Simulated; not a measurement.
## Run report: AlInSb₂, single-point calculation

The run: single-point calculation of AlInSb₂ (P-4m2, 4 atoms in the cell). Method and program: DFT, PBEsol, plane waves, PAW, Ueff = 20 eV on Sb p, no spin polarisation.

The structure derives from a Materials Project entry. Some settings of this run were made unusual or wrong on purpose.

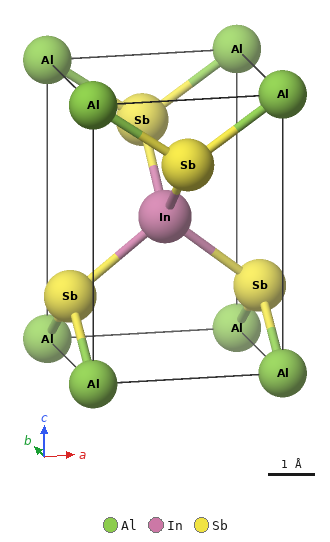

Figure 1. The input geometry (ball-and-stick view of the cell of the calculation, seen slightly off an axis). Near neighbours in the crystal (not all of them lie inside the picture): Al has 4 Sb at 2.61 Å; In has 4 Sb at 2.73 Å; Sb has 2 Al at 2.61 Å and 2 In at 2.73 Å.

### Input file
```yaml
crystal:
  lattice:
    - [4.2984470923, 0.0, 0.0]
    - [0.0, 4.2984470923, 0.0]
    - [0.0, 0.0, 6.3307047623]
  atoms:
    - { symbol: Al, position: [0.0, 0.0, 0.0] }
    - { symbol: In, position: [0.5, 0.5, 0.5] }
    - { symbol: Sb, position: [0.0, 0.5, 0.233493342] }
    - { symbol: Sb, position: [0.5, 0.0, 0.766506658] }
basis:
  ecutwfc: 420
kpoints:
  mp_grid: { grid: [8, 8, 6] }
hamiltonian:
  xc: pbesol
  hubbard: { sites: [{ species: Sb, l: p, u_eff: 20.0 }] }
scf:
  occupations: { method: gaussian, width: 0.05 }
  max_iter: 50
output:
  forces: true
  eigenvalues: true
  stress: true
```

Launched with:
```bash
dft run input.yaml --threads 2 --pin off --max-ram 5120MiB --backend cpu --events-out ev --progress --plain --runs-dir out
```

### Log
```
Al: projections on atomic orbitals take those of the free atom [Ne] 3s2 3p1, of charge +0.00 (hamiltonian.pseudopotentials.projection_atoms); the dataset's partial waves leave at most 3.3e-8 of an orbital's norm unspanned inside its sphere
In: projections on atomic orbitals take those of the free atom [Kr] 4d10 5s2 5p1, of charge +0.00 (hamiltonian.pseudopotentials.projection_atoms); the dataset's partial waves leave at most 3.8e-6 of an orbital's norm unspanned inside its sphere
Sb: projections on atomic orbitals take those of the free atom [Kr] 4d10 5s2 5p3, of charge +0.00 (hamiltonian.pseudopotentials.projection_atoms); the dataset's partial waves leave at most 3.6e-6 of an orbital's norm unspanned inside its sphere
Engine: dft, x86_64-unknown-linux-gnu
Pseudopotentials: kind: paw
Pseudopotential: Al, paw, valence charge 3, recommended cutoff 420 eV (normal), Al.paw
Pseudopotential: In, paw, valence charge 13, recommended cutoff 420 eV (normal), In.paw
Pseudopotential: Sb, paw, valence charge 15, recommended cutoff 420 eV (normal), Sb.paw
Functional definition: PBEsol
  exchange = pbesol_x
  correlation = pbesol_c
Crystal: 4 atoms, lattice volume = 116.970 Å³
Basis set: ecut = 420 eV, 2285 PW (Γ), exchange–correlation on 60×60×90 points (8 copies of the dense FFT grid, shifted against one another)
Bands: 28, of which v1, the nominal top of the filled ones, is band 23 counted from 1 (22 counted from 0)
Symmetry: 8 space group operations
Space group: P-4m2 (ITA 115), of the structure as read, at distance tolerance 4.9e-5 Å
k-points: 60 of 384 (time reversal used)
Non-local potential: Al, projectors of the file, l = 0: 2, l = 1: 2, l = 2: 1
Non-local potential: In, projectors of the file, l = 0: 2, l = 1: 2, l = 2: 2, l = 3: 2
Non-local potential: Sb, projectors of the file, l = 0: 2, l = 1: 2, l = 2: 2, l = 3: 2
PAW form: soft (Blöchl's): semilocal exchange-correlation on the pseudo side does not see the compensation charge
PAW frozen core: Al, regenerated for the run's functional, and the local potential with it (the file was generated under x = pbe(κ = 0.804, μ = 0.2195149727645171), c = pbe(β = 0.06672455060314922))
PAW frozen core: In, regenerated for the run's functional, and the local potential with it (the file was generated under x = pbe(κ = 0.804, μ = 0.2195149727645171), c = pbe(β = 0.06672455060314922))
PAW frozen core: Sb, regenerated for the run's functional, and the local potential with it (the file was generated under x = pbe(κ = 0.804, μ = 0.2195149727645171), c = pbe(β = 0.06672455060314922))
PAW one-centre angular grid: Al, 110 points (default); XC on 64 Gauss nodes
PAW one-centre angular grid: In, 590 points (default); XC on 64 Gauss nodes
PAW one-centre angular grid: Sb, 590 points (default); XC on 64 Gauss nodes
Initial density: superposition of atomic densities (chi_scale 0.1, normalization cell, long waves of neutral atoms under a Hubbard term (reshape's long-wave potential 0.01 eV rms, cloud 2.81 Å wide))
Initial wavefunctions: pseudopotential atomic-orbital guess
Functional: x = pbesol(κ = 0.804, μ = 0.12345679012345678), c = pbesol(β = 0.046)
iter 1 solved again at ethr=1.67e-3 eV; its pass at ethr=3.10e-3 eV (dr2=7.68e-1 eV) is discarded
SCF iter   1: F=—  HF=-18836.516185 eV  |F-HF|=—  |Δ(HF+E_count)|=         —  Δρ=2.70e-2  dr2=7.70e-1  ethr=1.67e-3  ⟨swp⟩=1.0  Hψ=10820  notcnv=0
preconditioner: auto → Resta (q_TF=auto, 2.335 Å⁻¹)  ε∞=3.3  [insulator: Δε(μ)=0.716 eV  Ē_g=11.645 eV  σ=0.050 eV  W_gap=1.00  n_scr=28 (ndim 8)  ℏωp=17.5 eV  f_vac=0.000  D(μ)=0.00/eV (n_scr^D=0)  ε∞_Penn≈3.3]
SCF iter   2: F=—  HF=-18837.439977 eV  |F-HF|=—  |Δ(HF+E_count)|=   9.24e-1  Δρ=1.93e-2  dr2=5.82e-1  ethr=1.67e-3  ⟨swp⟩=2.4  Hψ=2350  notcnv=0  defer=1
SCF iter   3: F=—  HF=-18838.696019 eV  |F-HF|=—  |Δ(HF+E_count)|=    1.26e0  Δρ=1.72e-2  dr2=7.01e-1  ethr=1.26e-3  ⟨swp⟩=2.9  Hψ=2821  notcnv=0  defer=55
SCF iter   4: F=—  HF=-18839.214626 eV  |F-HF|=—  |Δ(HF+E_count)|=   5.19e-1  Δρ=1.28e-2  dr2=2.07e-1  ethr=1.26e-3  ⟨swp⟩=3.2  Hψ=2881  notcnv=0  defer=60
SCF iter   5: F=—  HF=-18839.676229 eV  |F-HF|=—  |Δ(HF+E_count)|=   4.62e-1  Δρ=5.80e-3  dr2=3.95e-2  ethr=4.49e-4  ⟨swp⟩=3.8  Hψ=3530  notcnv=0  defer=60
SCF iter   6: F=—  HF=-18839.665852 eV  |F-HF|=—  |Δ(HF+E_count)|=   1.04e-2  Δρ=1.45e-3  dr2=4.49e-3  ethr=8.58e-5  ⟨swp⟩=3.8  Hψ=3949  notcnv=0  defer=60
SCF iter   7: F=—  HF=-18839.670338 eV  |F-HF|=—  |Δ(HF+E_count)|=   4.49e-3  Δρ=4.06e-4  dr2=4.44e-4  ethr=9.77e-6  ⟨swp⟩=2.2  Hψ=2505  notcnv=0  defer=60
SCF iter   8: F=—  HF=-18839.671047 eV  |F-HF|=—  |Δ(HF+E_count)|=   7.09e-4  Δρ=1.13e-4  dr2=1.55e-5  ethr=9.66e-7  ⟨swp⟩=3.8  Hψ=3172  notcnv=0  defer=60
SCF iter   9: F=—  HF=-18839.671074 eV  |F-HF|=—  |Δ(HF+E_count)|=   2.69e-5  Δρ=3.07e-5  dr2=1.54e-6  ethr=3.37e-8  ⟨swp⟩=2.1  Hψ=2416  notcnv=0  defer=60
SCF iter  10: F=—  HF=-18839.671076 eV  |F-HF|=—  |Δ(HF+E_count)|=   1.88e-6  Δρ=1.71e-5  dr2=6.58e-7  ethr=3.35e-9  ⟨swp⟩=3.0  Hψ=3304  notcnv=0  defer=60
SCF iter  11: F=—  HF=-18839.671078 eV  |F-HF|=—  |Δ(HF+E_count)|=   2.07e-6  Δρ=7.79e-6  dr2=1.21e-7  ethr=1.43e-9  ⟨swp⟩=3.0  Hψ=3363  notcnv=0  defer=60
SCF iter  12: F=-18839.671078 eV  HF=-18839.671078 eV  |F-HF|=9.40e-9  |Δ(HF+E_count)|=   3.37e-7  Δρ=3.66e-6  dr2=3.36e-8  ethr=2.17e-10  ⟨swp⟩=13.2  Hψ=8541  notcnv=0
SCF 1 converged in 12 iterations: F = -18839.671078 eV  dr2 = 3.36e-8
  greatest PAW one-centre occupation: 0.996 electrons in one spin orbital (limit 2), on the Sb atom at site 3 (counted from 0), in its partial waves of l = 2
```

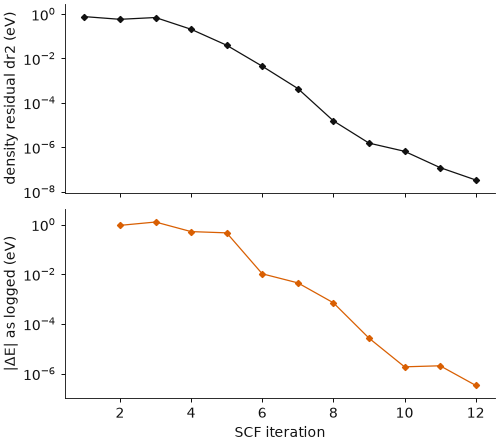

Figure 2. Convergence of the self-consistent field: density residual dr2 and size of the energy change against the SCF iteration. The residual falls almost steadily, with no more than small rises.

```
SCF converged after 12 iterations
Free energy (F): -18839.671078 eV
Harris-Foulkes:  -18839.671078 eV  (|F-HF|=9.40e-9)
Internal energy: -18839.671078 eV  (E = F + TS)
E sigma→0 (E₀):  -18839.671078 eV
Fermi energy:    4.961531 eV
--- Per-component energies (eV) ---
  E_band       = -456.241089
  E_kinetic    = 693.366477
  E_local      = -5153.321065  (includes V_loc(G=0)·N_el)
  E_nonlocal   = 1113.419201
  E_hartree    = 2288.183897
  E_xc         = -527.854897
  E_vxc        = -323.180016  (∫ρ·V_xc dr)
  E_hubbard    = 21.676729  (on-site DFT+U / exact-exchange correction)
  E_vhub       = -48.192029  (the Hubbard potential's part of the band-sum identity)
  E_paw        = -13549.440041  (= ΣΔE_a)
  E_vpaw       = -1314.710963  (= ΣTr[D̂ρ^β])
  E_aug_tail   = 0.000021  (compensation charges beyond the density's cutoff)
  E_ewald      = -3726.620156
  E_core_change = 0.918756  (= ΣΔE_core)
  E_smearing   = -0.000000  (= −TS)
  E_closure    = -0.000000  (closes the sum)
  Σ components = -18839.671078   (vs F -18839.671078, Δ=0.00e0)
--- Forces (eV/Å), atoms counted from 1 ---
  atom   1  Al    -0.00000000     0.00000000     0.00000000
  atom   2  In    -0.00000000     0.00000000     0.00000000
  atom   3  Sb    -0.00000000     0.00000000     0.00546197
  atom   4  Sb     0.00000000     0.00000000    -0.00546197
  max |Σ_I F_I| component: 3.30e-17 eV/Å
--- Stress (GPa, compression-positive) ---
        1.124527       0.000000      -0.000000
        0.000000       1.124527       0.000000
       -0.000000       0.000000       0.537887
  P = ⅓ Tr σ = 0.9290 GPa (9.290 kbar)
--- Band table (eV; the first three rows and the last of 60) ---
  k-point 0: bands = ["-18.9304", "-18.9304", "-18.9220", "-18.9220", "-18.9060", "-18.9039", "-18.8978", "-18.8934", "-18.8578", "-18.8540", "-8.8825", "-8.8166", "-8.8166", "-8.7311", "-8.7292", "-3.2103", "-1.5686", "-0.6394", "1.8443", "1.8443", "3.2710", "3.2710", "3.6100", "7.3701", "8.7236", "8.8490", "9.9816", "9.9816"]
  k-point 1: bands = ["-18.9303", "-18.9303", "-18.9221", "-18.9221", "-18.9059", "-18.9039", "-18.8975", "-18.8938", "-18.8576", "-18.8542", "-8.8815", "-8.8169", "-8.8169", "-8.7297", "-8.7292", "-3.2329", "-1.9542", "-0.1390", "1.9018", "1.9018", "3.1618", "3.1618", "3.3188", "7.4884", "8.6854", "9.0810", "10.1259", "10.2338"]
  k-point 2: bands = ["-18.9300", "-18.9300", "-18.9224", "-18.9224", "-18.9059", "-18.9040", "-18.8968", "-18.8946", "-18.8570", "-18.8549", "-8.8799", "-8.8177", "-8.8177", "-8.7292", "-8.7271", "-3.1716", "-2.4817", "0.7308", "2.0535", "2.0535", "2.5997", "2.9116", "2.9116", "7.7720", "8.5232", "9.5269", "10.3422", "10.9218"]
  k-point 59: bands = ["-18.9321", "-18.9294", "-18.9291", "-18.9232", "-18.9006", "-18.9006", "-18.8859", "-18.8859", "-18.8589", "-18.8589", "-8.8216", "-8.8216", "-8.7800", "-8.7721", "-8.7201", "-1.4569", "-1.2127", "-0.4470", "-0.4470", "0.5801", "0.8326", "1.9441", "1.9441", "8.9947", "9.6498", "10.2155", "10.2155", "11.4392"]
Occupation matrices written to [file]
```

### Outcome

```tsv
quantity	value
outcome	converged
space group (tolerance 0.01 Å)	P-4m2 (115)
electrons treated	46
free energy	−18839.6711 eV
Fermi energy	4.962 eV
gap on the k-point mesh	2.70 eV
pressure	0.93 GPa
largest force (length of the vector)	0.005 eV/Å
hardware	2 threads of Intel Xeon @ 2.50GHz (Skylake/Cascade Lake), 189 GiB of memory available, shared host
wall time	30 s (CPU time 58 s)
peak memory	0.57 GiB
```

### What went wrong

The input was spoiled on purpose: an enormous or negative U (`hamiltonian.hubbard`). Such a U drives the occupations to unphysical values. The run converged all the same; its numbers are those of the faulty input and shouldn't be used.
